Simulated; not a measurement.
# CO with BF3: structure and interaction energy, part 2 of 4

Gaussian basis.

## (6) PBE0-D4/def2-TZVPPD

ab/in.yaml reads:

```yaml
crystal:
  periodic: [false, false, false]
  atoms:
    - {symbol: C, position_ang: [-0.058130, 0.157649, -2.844124]}
    - {symbol: O, position_ang: [-0.033803, 0.094971, -1.721965]}
    - {symbol: F, position_ang: [-1.125861, -0.695793, 1.131088]}
    - {symbol: B, position_ang: [0.022845, -0.062737, 1.134383]}
    - {symbol: F, position_ang: [1.144948, -0.740079, 1.085011]}
    - {symbol: F, position_ang: [0.050001, 1.246089, 1.215605]}
basis:
  gaussian: {orbitals: "def2-TZVPPD.json"}
hamiltonian: {xc: pbe0, dispersion: d4}
output: {orbitals: {seedname: orbitals}}
```

a/in.yaml reads:

```yaml
crystal:
  periodic: [false, false, false]
  atoms:
    - {symbol: C, position_ang: [-0.058130, 0.157649, -2.844124]}
    - {symbol: O, position_ang: [-0.033803, 0.094971, -1.721965]}
basis:
  gaussian:
    orbitals: "def2-TZVPPD.json"
    ghost_atoms:
      - {symbol: F, position_ang: [-1.125861, -0.695793, 1.131088]}
      - {symbol: B, position_ang: [0.022845, -0.062737, 1.134383]}
      - {symbol: F, position_ang: [1.144948, -0.740079, 1.085011]}
      - {symbol: F, position_ang: [0.050001, 1.246089, 1.215605]}
hamiltonian: {xc: pbe0, dispersion: d4}
```

b/in.yaml reads:

```yaml
crystal:
  periodic: [false, false, false]
  atoms:
    - {symbol: F, position_ang: [-1.125861, -0.695793, 1.131088]}
    - {symbol: B, position_ang: [0.022845, -0.062737, 1.134383]}
    - {symbol: F, position_ang: [1.144948, -0.740079, 1.085011]}
    - {symbol: F, position_ang: [0.050001, 1.246089, 1.215605]}
basis:
  gaussian:
    orbitals: "def2-TZVPPD.json"
    ghost_atoms:
      - {symbol: C, position_ang: [-0.058130, 0.157649, -2.844124]}
      - {symbol: O, position_ang: [-0.033803, 0.094971, -1.721965]}
hamiltonian: {xc: pbe0, dispersion: d4}
```

One command serves all of them, each in its own folder.

Launch:

```console
> dft run in.yaml --threads 4 --pin off --events-out ev --progress --plain --max-ram 9574MiB
```

Log of ab, cut to the lines that bear on the results:

```text
Functional definition: PBE0
  name "PBE0"
  cite "Adamo & Barone, J. Chem. Phys. 110, 6158 (1999) doi:10.1063/1.478522"
  cite "Perdew, Burke & Ernzerhof, Phys. Rev. Lett. 77, 3865 (1996) doi:10.1103/PhysRevLett.77.3865"
  parent pbe
[...]
1114 factors; their error is unknown
[...]
mean field -11908.33450608 eV, -437.6232213392 hartree, gradient 5.0e-6 eV, S^2 0.000000; 0 other end points of the search recorded, 0 dependent functions left out
reference -11908.33455355 eV, -437.6232230838 hartree; 23, 23 occupied and 211, 211 virtual orbitals, 1114 factors
Total energy: -11908.40646057 eV, -437.6258656181 hartree
```

a printed, cut to the lines that bear on the results:

```text
[... 5 set-up lines as earlier in the session ...]
[...]
1075 factors; their error is unknown
[...]
mean field -3081.18123974 eV, -113.2313220606 hartree, gradient 6.1e-5 eV, S^2 0.000000; 0 other end points of the search recorded, 0 dependent functions left out
reference -3081.18126493 eV, -113.2313229866 hartree; 7, 7 occupied and 227, 227 virtual orbitals, 1075 factors
Total energy: -3081.18986448 eV, -113.2316390141 hartree
```

Output in b, cut to the lines that bear on the results:

```text
[... 5 set-up lines as earlier in the session ...]
[...]
1094 factors; their error is unknown
[...]
mean field -8827.12089897 eV, -324.3907097999 hartree, gradient 5.4e-5 eV, S^2 0.000000; 0 other end points of the search recorded, 0 dependent functions left out
reference -8827.12093910 eV, -324.3907112745 hartree; 16, 16 occupied and 218, 218 virtual orbitals, 1094 factors
Total energy: -8827.15390939 eV, -324.3919229104 hartree
```

They took 2.3 s (ab), 1.2 s (a), 1.4 s (b) on 4 threads of Arm Neoverse V1, shared host.

Interaction energy, ab − a − b: -1.45 kcal/mol.

Fields of ab:

The fields below are evaluated on a grid from the run's orbitals.

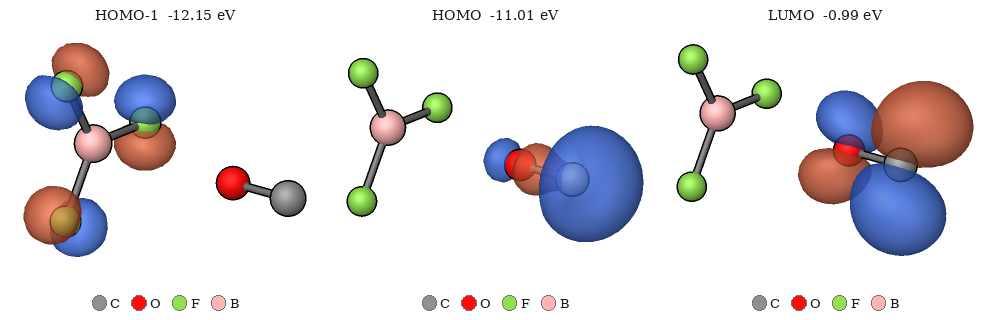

PBE0-D4/def2-TZVPPD orbitals near the gap, drawn at the value that encloses 70 % of each; the two colours are the two signs.

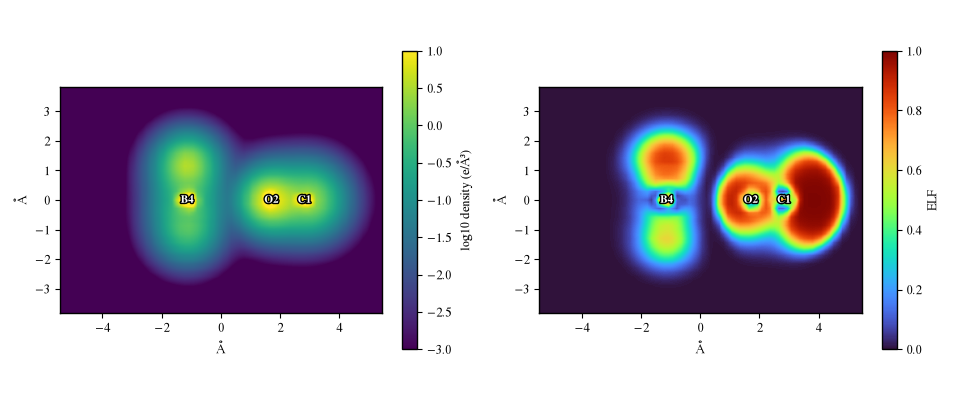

Density (left) and ELF (right) in a plane through or near 3 of the atoms.

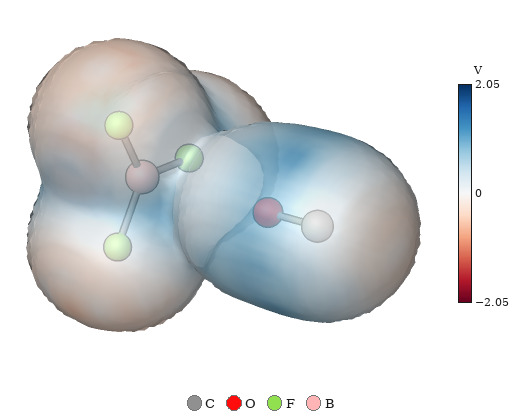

The potential that a unit positive charge feels on the 0.002 e/bohr³ surface, from -0.44 V near F3 to 2.05 V near B4.

## (7) B3LYP-D4/def2-TZVPPD

Edit ab/in.yaml of step 6 so:

```diff
@@ -11,3 +11,2 @@
   gaussian: {orbitals: "def2-TZVPPD.json"}
-hamiltonian: {xc: pbe0, dispersion: d4}
-output: {orbitals: {seedname: orbitals}}
+hamiltonian: {xc: {name: B3LYP}, dispersion: d4}
```

Edit a/in.yaml of step 6 so:

```diff
@@ -13,2 +13,2 @@
       - {symbol: F, position_ang: [0.050001, 1.246089, 1.215605]}
-hamiltonian: {xc: pbe0, dispersion: d4}
+hamiltonian: {xc: {name: B3LYP}, dispersion: d4}
```

Edit b/in.yaml of step 6 so:

```diff
@@ -13,2 +13,2 @@
       - {symbol: O, position_ang: [-0.033803, 0.094971, -1.721965]}
-hamiltonian: {xc: pbe0, dispersion: d4}
+hamiltonian: {xc: {name: B3LYP}, dispersion: d4}
```

The same command starts each run, in its folder.

Launch:

```console
> dft run in.yaml --threads 4 --pin off --events-out ev --progress --plain --max-ram 9574MiB
```

ab printed, cut to the lines that bear on the results:

```text
Functional definition: B3LYP
  name "B3LYP"
  cite "Stephens, Devlin, Chabalowski & Frisch, J. Phys. Chem. 98, 11623 (1994) doi:10.1021/j100096a001"
  cite "Becke, Phys. Rev. A 38, 3098 (1988) doi:10.1103/PhysRevA.38.3098"
  cite "Lee, Yang & Parr, Phys. Rev. B 37, 785 (1988) doi:10.1103/PhysRevB.37.785"
  cite "Vosko, Wilk & Nusair, Can. J. Phys. 58, 1200 (1980) doi:10.1139/p80-159"
[...]
1114 factors; their error is unknown
[...]
mean field -11920.73065829 eV, -438.0787715308 hartree, gradient 7.2e-5 eV, S^2 0.000000; 0 other end points of the search recorded, 0 dependent functions left out
reference -11920.73095895 eV, -438.0787825797 hartree; 23, 23 occupied and 211, 211 virtual orbitals, 1114 factors
Total energy: -11920.86430471 eV, -438.0836829461 hartree
```

Output in a, cut to the lines that bear on the results:

```text
[... 6 set-up lines as earlier in the session ...]
[...]
1075 factors; their error is unknown
[...]
mean field -3084.76131547 eV, -113.3628874172 hartree, gradient 8.5e-5 eV, S^2 0.000000; 0 other end points of the search recorded, 0 dependent functions left out
reference -3084.76149976 eV, -113.3628941896 hartree; 7, 7 occupied and 227, 227 virtual orbitals, 1075 factors
Total energy: -3084.77879478 eV, -113.3635297701 hartree
```

Output in b, cut to the lines that bear on the results:

```text
[... 6 set-up lines as earlier in the session ...]
[...]
1094 factors; their error is unknown
[...]
mean field -8835.95309882 eV, -324.7152871575 hartree, gradient 6.8e-5 eV, S^2 0.000000; 0 other end points of the search recorded, 0 dependent functions left out
reference -8835.95334124 eV, -324.7152960661 hartree; 16, 16 occupied and 218, 218 virtual orbitals, 1094 factors
Total energy: -8836.01888861 eV, -324.7177048878 hartree
```

Times: 2.2 s (ab), 1.4 s (a), 1.7 s (b) on 4 threads of Arm Neoverse V1, shared host.

E(ab) − E(a) − E(b) = -1.54 kcal/mol.

## (8) wB97X-V/def2-TZVPPD

The same edit goes into each in.yaml of step 7 (ab, a, b):

```diff
-hamiltonian: {xc: {name: B3LYP}, dispersion: d4}
+hamiltonian: {xc: {name: wB97X-V}}
```

One command serves all of them, each in its own folder.

Launch:

```console
> dft run in.yaml --threads 4 --pin off --events-out ev --progress --plain --max-ram 9574MiB
```

Output in ab, cut to the lines that bear on the results:

```text
Functional definition: wB97X-V
  name "wB97X-V"
  cite "Mardirossian & Head-Gordon, Phys. Chem. Chem. Phys. 16, 9904 (2014) doi:10.1039/C3CP54374A"
  cite "Becke, J. Chem. Phys. 107, 8554 (1997) doi:10.1063/1.475007"
  cite "Vydrov & Van Voorhis, J. Chem. Phys. 133, 244103 (2010) doi:10.1063/1.3521275"
[...]
      + integral(e_c_pw_opposite_spin*poly(b97_u_opposite, cos0, cos1)) + vv10(b, c)
1114 factors; their error is unknown
316 factors; integrals over basis functions are off by at most 3.9e-5 eV
[...]
mean field -11916.67354742 eV, -437.9296754562 hartree, gradient 2.6e-5 eV, S^2 0.000000; 0 other end points of the search recorded, 0 dependent functions left out
reference -11916.67354438 eV, -437.9296753444 hartree; 23, 23 occupied and 211, 211 virtual orbitals, 1114 factors
Total energy: -11916.67354438 eV, -437.9296753444 hartree
```

Log of a, cut to the lines that bear on the results:

```text
[... 5 set-up lines as earlier in the session ...]
[...]
      + integral(e_c_pw_opposite_spin*poly(b97_u_opposite, cos0, cos1)) + vv10(b, c)
1075 factors; their error is unknown
312 factors; integrals over basis functions are off by at most 4.2e-5 eV
[...]
mean field -3083.75813941 eV, -113.3260213769 hartree, gradient 3.8e-5 eV, S^2 0.000000; 0 other end points of the search recorded, 0 dependent functions left out
reference -3083.75813780 eV, -113.3260213178 hartree; 7, 7 occupied and 227, 227 virtual orbitals, 1075 factors
Total energy: -3083.75813780 eV, -113.3260213178 hartree
```

b printed, cut to the lines that bear on the results:

```text
[... 5 set-up lines as earlier in the session ...]
[...]
      + integral(e_c_pw_opposite_spin*poly(b97_u_opposite, cos0, cos1)) + vv10(b, c)
1094 factors; their error is unknown
314 factors; integrals over basis functions are off by at most 3.9e-5 eV
[...]
mean field -8832.84892528 eV, -324.6012108839 hartree, gradient 2.6e-5 eV, S^2 0.000000; 0 other end points of the search recorded, 0 dependent functions left out
reference -8832.84892269 eV, -324.6012107889 hartree; 16, 16 occupied and 218, 218 virtual orbitals, 1094 factors
Total energy: -8832.84892269 eV, -324.6012107889 hartree
```

Wall times: 5.5 s (ab), 3.2 s (a), 4.4 s (b) on 4 threads of Arm Neoverse V1, shared host; peak memory 0.55 GiB.

E(ab) − E(a) − E(b) = -1.53 kcal/mol.

## (9) wB97M-V/def2-TZVPPD

Each input of step 8 (ab, a, b) changes in the same lines:

```diff
-hamiltonian: {xc: {name: wB97X-V}}
+hamiltonian: {xc: {name: wB97M-V}}
```

Each run has its own folder and the same command.

Launch:

```console
> dft run in.yaml --threads 4 --pin off --events-out ev --progress --plain --max-ram 9574MiB
```

Output in ab, cut to the lines that bear on the results:

```text
Functional definition: wB97M-V
  name "wB97M-V"
  cite "Mardirossian & Head-Gordon, J. Chem. Phys. 144, 214110 (2016) doi:10.1063/1.4952647"
[... 2 set-up lines as earlier in the session ...]
  # Of w^i u^j: cxij and so on, Table III.
[...]
  gx(w, u) = 1 - cx + cx01*u + cx10*w
[...]
      + integral(e_c_pw_mod_opposite_spin*gos(b97_w_opposite, b97_u_opposite)) + vv10(b, c)
1114 factors; their error is unknown
316 factors; integrals over basis functions are off by at most 3.9e-5 eV
[...]
mean field -11917.96834620 eV, -437.9772584336 hartree, gradient 1.4e-5 eV, S^2 0.000000; 0 other end points of the search recorded, 0 dependent functions left out
reference -11917.96842114 eV, -437.9772611879 hartree; 23, 23 occupied and 211, 211 virtual orbitals, 1114 factors
Total energy: -11917.96842114 eV, -437.9772611879 hartree
```

a printed, cut to the lines that bear on the results:

```text
[... 5 set-up lines as earlier in the session ...]
  # Of w^i u^j: cxij and so on, Table III.
[...]
  gx(w, u) = 1 - cx + cx01*u + cx10*w
[...]
      + integral(e_c_pw_mod_opposite_spin*gos(b97_w_opposite, b97_u_opposite)) + vv10(b, c)
1075 factors; their error is unknown
312 factors; integrals over basis functions are off by at most 4.2e-5 eV
[...]
mean field -3084.11345644 eV, -113.3390790368 hartree, gradient 3.3e-5 eV, S^2 0.000000; 0 other end points of the search recorded, 0 dependent functions left out
reference -3084.11349763 eV, -113.3390805505 hartree; 7, 7 occupied and 227, 227 virtual orbitals, 1075 factors
Total energy: -3084.11349763 eV, -113.3390805505 hartree
```

Output in b, cut to the lines that bear on the results:

```text
[... 5 set-up lines as earlier in the session ...]
  # Of w^i u^j: cxij and so on, Table III.
[...]
  gx(w, u) = 1 - cx + cx01*u + cx10*w
[...]
      + integral(e_c_pw_mod_opposite_spin*gos(b97_w_opposite, b97_u_opposite)) + vv10(b, c)
1094 factors; their error is unknown
314 factors; integrals over basis functions are off by at most 3.9e-5 eV
[...]
mean field -8833.79031524 eV, -324.6358063268 hartree, gradient 2.9e-5 eV, S^2 0.000000; 0 other end points of the search recorded, 0 dependent functions left out
reference -8833.79037895 eV, -324.6358086681 hartree; 16, 16 occupied and 218, 218 virtual orbitals, 1094 factors
Total energy: -8833.79037895 eV, -324.6358086681 hartree
```

They took 6 s (ab), 3.4 s (a), 4.9 s (b) on 4 threads of Arm Neoverse V1, shared host; peak memory 0.57 GiB.

Interaction energy, ab − a − b: -1.49 kcal/mol.

## (10) B2PLYP/def2-TZVPPD

Each input of step 9 (ab, a, b) changes in the same lines:

```diff
-hamiltonian: {xc: {name: wB97M-V}}
+hamiltonian: {xc: {name: B2PLYP}}
```

Each run has its own folder and the same command.

Launch:

```console
> dft run in.yaml --threads 4 --pin off --events-out ev --progress --plain --max-ram 9574MiB
```

Output in ab, cut to the lines that bear on the results:

```text
Functional definition: B2PLYP
  name "B2PLYP"
  cite "Grimme, J. Chem. Phys. 124, 034108 (2006) doi:10.1063/1.2148954"
[... 2 set-up lines as earlier in the session ...]
[...]
1494 factors; integrals over basis functions are off by at most 1.3e-3 eV
[...]
mean field -11903.45327541 eV, -437.4438394211 hartree, gradient 4.4e-6 eV, S^2 0.000000; 0 other end points of the search recorded, 0 dependent functions left out
6 core orbitals not correlated: weight in the atoms' cores, before any rotation towards them, 1.000 or more for the frozen orbitals, at most 0.000 for the correlated occupied ones
reference -11903.45345677 eV, -437.4438460858 hartree; 17, 17 occupied and 211, 211 virtual orbitals, 1494 factors
second order -38.82159117 eV of doubles, -0.00000000 eV of singles
Total energy: -11913.93528639 eV, -437.8290462193 hartree
```

Log of a, cut to the lines that bear on the results:

```text
[... 5 set-up lines as earlier in the session ...]
[...]
1479 factors; integrals over basis functions are off by at most 1.3e-3 eV
[...]
mean field -3079.55563536 eV, -113.1715822019 hartree, gradient 6.5e-6 eV, S^2 0.000000; 0 other end points of the search recorded, 0 dependent functions left out
2 core orbitals not correlated: weight in the atoms' cores, before any rotation towards them, 1.000 or more for the frozen orbitals, at most 0.000 for the correlated occupied ones
reference -3079.55574547 eV, -113.1715862482 hartree; 5, 5 occupied and 227, 227 virtual orbitals, 1479 factors
second order -11.89110488 eV of doubles, -0.00000000 eV of singles
Total energy: -3082.76634379 eV, -113.2895735601 hartree
```

b printed, cut to the lines that bear on the results:

```text
[... 5 set-up lines as earlier in the session ...]
[...]
1499 factors; integrals over basis functions are off by at most 1.3e-3 eV
[...]
mean field -8823.86748621 eV, -324.2711490859 hartree, gradient 4.3e-6 eV, S^2 0.000000; 0 other end points of the search recorded, 0 dependent functions left out
4 core orbitals not correlated: weight in the atoms' cores, before any rotation towards them, 1.000 or more for the frozen orbitals, at most 0.000 for the correlated occupied ones
reference -8823.86763201 eV, -324.2711544442 hartree; 12, 12 occupied and 218, 218 virtual orbitals, 1499 factors
second order -26.91843466 eV of doubles, -0.00000000 eV of singles
Total energy: -8831.13560937 eV, -324.5382476858 hartree
```

Wall times: 4.8 s (ab), 3 s (a), 3.5 s (b) on 4 threads of Arm Neoverse V1, shared host; peak memory 0.6 GiB.

Interaction energy, ab − a − b: -0.77 kcal/mol.

## (11) BLYP-D4/def2-TZVPPD

Each input of step 10 (ab, a, b) changes in the same lines:

```diff
-hamiltonian: {xc: {name: B2PLYP}}
+hamiltonian: {xc: {name: BLYP}, dispersion: d4}
```

One command serves all of them, each in its own folder.

Launch:

```console
> dft run in.yaml --threads 4 --pin off --events-out ev --progress --plain --max-ram 9574MiB
```

Log of ab, cut to the lines that bear on the results:

```text
Functional definition: BLYP
  name "BLYP"
[... 2 set-up lines as earlier in the session ...]
[...]
1114 factors; their error is unknown
[...]
mean field -11919.43810545 eV, -438.0312710901 hartree, gradient 5.0e-5 eV, S^2 0.000000; 0 other end points of the search recorded, 0 dependent functions left out
reference -11919.43850830 eV, -438.0312858944 hartree; 23, 23 occupied and 211, 211 virtual orbitals, 1114 factors
Total energy: -11919.62322679 eV, -438.0380741739 hartree
```

a printed, cut to the lines that bear on the results:

```text
[... 4 set-up lines as earlier in the session ...]
[...]
1075 factors; their error is unknown
[...]
mean field -3084.39416542 eV, -113.3493949019 hartree, gradient 4.7e-5 eV, S^2 0.000000; 0 other end points of the search recorded, 0 dependent functions left out
reference -3084.39441615 eV, -113.3494041159 hartree; 7, 7 occupied and 227, 227 virtual orbitals, 1075 factors
Total energy: -3084.41961618 eV, -113.3503301998 hartree
```

Output in b, cut to the lines that bear on the results:

```text
[... 4 set-up lines as earlier in the session ...]
[...]
1094 factors; their error is unknown
[...]
mean field -8835.05140885 eV, -324.6821506623 hartree, gradient 3.2e-5 eV, S^2 0.000000; 0 other end points of the search recorded, 0 dependent functions left out
reference -8835.05173527 eV, -324.6821626580 hartree; 16, 16 occupied and 218, 218 virtual orbitals, 1094 factors
Total energy: -8835.14713612 eV, -324.6856685747 hartree
```

Times: 1.8 s (ab), 1.2 s (a), 1.4 s (b) on 4 threads of Arm Neoverse V1, shared host.

E(ab) − E(a) − E(b) = -1.30 kcal/mol.

## (12) revPBE-D4/def2-TZVPPD

The same edit goes into each in.yaml of step 11 (ab, a, b):

```diff
-hamiltonian: {xc: {name: BLYP}, dispersion: d4}
+hamiltonian: {xc: {name: revPBE}, dispersion: d4}
```

Each run has its own folder and the same command.

Launch:

```console
> dft run in.yaml --threads 4 --pin off --events-out ev --progress --plain --max-ram 9574MiB
```

ab printed, cut to the lines that bear on the results:

```text
Functional definition: revPBE
  name "revPBE"
  cite "Zhang & Yang, Phys. Rev. Lett. 80, 890 (1998) doi:10.1103/PhysRevLett.80.890"
[... 1 set-up line as earlier in the session ...]
[...]
1114 factors; their error is unknown
[...]
mean field -11916.49528210 eV, -437.9231243265 hartree, gradient 2.2e-5 eV, S^2 0.000000; 0 other end points of the search recorded, 0 dependent functions left out
reference -11916.49536208 eV, -437.9231272657 hartree; 23, 23 occupied and 211, 211 virtual orbitals, 1114 factors
Total energy: -11916.76986276 eV, -437.9332149797 hartree
```

a printed, cut to the lines that bear on the results:

```text
[... 4 set-up lines as earlier in the session ...]
[...]
1075 factors; their error is unknown
[...]
mean field -3083.88227728 eV, -113.3305833596 hartree, gradient 7.0e-5 eV, S^2 0.000000; 0 other end points of the search recorded, 0 dependent functions left out
reference -3083.88232108 eV, -113.3305849693 hartree; 7, 7 occupied and 227, 227 virtual orbitals, 1075 factors
Total energy: -3083.92439686 eV, -113.3321312255 hartree
```

b printed, cut to the lines that bear on the results:

```text
[... 4 set-up lines as earlier in the session ...]
[...]
1094 factors; their error is unknown
[...]
mean field -8832.63139429 eV, -324.5932167676 hartree, gradient 2.6e-5 eV, S^2 0.000000; 0 other end points of the search recorded, 0 dependent functions left out
reference -8832.63146126 eV, -324.5932192285 hartree; 16, 16 occupied and 218, 218 virtual orbitals, 1094 factors
Total energy: -8832.78956195 eV, -324.5990293218 hartree
```

They took 1.6 s (ab), 1 s (a), 1.2 s (b) on 4 threads of Arm Neoverse V1, shared host.

E(ab) − E(a) − E(b) = -1.29 kcal/mol.

## (13) B97M-V/def2-TZVPPD

Each input of step 12 (ab, a, b) changes in the same lines:

```diff
-hamiltonian: {xc: {name: revPBE}, dispersion: d4}
+hamiltonian: {xc: {name: B97M-V}}
```

One command serves all of them, each in its own folder.

Launch:

```console
> dft run in.yaml --threads 4 --pin off --events-out ev --progress --plain --max-ram 9574MiB
```

Log of ab, cut to the lines that bear on the results:

```text
Functional definition: B97M-V
  name "B97M-V"
  cite "Mardirossian & Head-Gordon, J. Chem. Phys. 142, 074111 (2015) doi:10.1063/1.4907719"
[... 2 set-up lines as earlier in the session ...]
  # Of w^i u^j: cxij and so on, Table III.
[...]
  gx(w, u) = cx00 + cx01*u + cx02*u^2 + (cx10 + cx11*u)*w
[...]
  gos(w, u) = cos00 + cos01*u + cos03*u^3 + cos10*w + cos32*w^3*u^2
[...]
      + integral(e_c_pw_mod_opposite_spin*gos(b97_w_opposite, b97_u_opposite)) + vv10(b, c)
1114 factors; their error is unknown
[...]
mean field -11917.40893070 eV, -437.9567002932 hartree, gradient 3.4e-5 eV, S^2 0.000000; 0 other end points of the search recorded, 0 dependent functions left out
reference -11917.40901965 eV, -437.9567035621 hartree; 23, 23 occupied and 211, 211 virtual orbitals, 1114 factors
Total energy: -11917.40901965 eV, -437.9567035621 hartree
```

Output in a, cut to the lines that bear on the results:

```text
[... 5 set-up lines as earlier in the session ...]
  # Of w^i u^j: cxij and so on, Table III.
[...]
  gx(w, u) = cx00 + cx01*u + cx02*u^2 + (cx10 + cx11*u)*w
[...]
  gos(w, u) = cos00 + cos01*u + cos03*u^3 + cos10*w + cos32*w^3*u^2
[...]
      + integral(e_c_pw_mod_opposite_spin*gos(b97_w_opposite, b97_u_opposite)) + vv10(b, c)
1075 factors; their error is unknown
[...]
mean field -3084.13979470 eV, -113.3400469504 hartree, gradient 2.8e-5 eV, S^2 0.000000; 0 other end points of the search recorded, 0 dependent functions left out
reference -3084.13984299 eV, -113.3400487249 hartree; 7, 7 occupied and 227, 227 virtual orbitals, 1075 factors
Total energy: -3084.13984299 eV, -113.3400487249 hartree
```

b printed, cut to the lines that bear on the results:

```text
[... 5 set-up lines as earlier in the session ...]
  # Of w^i u^j: cxij and so on, Table III.
[...]
  gx(w, u) = cx00 + cx01*u + cx02*u^2 + (cx10 + cx11*u)*w
[...]
  gos(w, u) = cos00 + cos01*u + cos03*u^3 + cos10*w + cos32*w^3*u^2
[...]
      + integral(e_c_pw_mod_opposite_spin*gos(b97_w_opposite, b97_u_opposite)) + vv10(b, c)
1094 factors; their error is unknown
[...]
mean field -8833.20361317 eV, -324.6142454234 hartree, gradient 2.7e-5 eV, S^2 0.000000; 0 other end points of the search recorded, 0 dependent functions left out
reference -8833.20368730 eV, -324.6142481478 hartree; 16, 16 occupied and 218, 218 virtual orbitals, 1094 factors
Total energy: -8833.20368730 eV, -324.6142481478 hartree
```

Wall times: 6 s (ab), 3.8 s (a), 4.3 s (b) on 4 threads of Arm Neoverse V1, shared host.

Interaction energy, ab − a − b: -1.51 kcal/mol.

(Continued in part 3 of 4.)
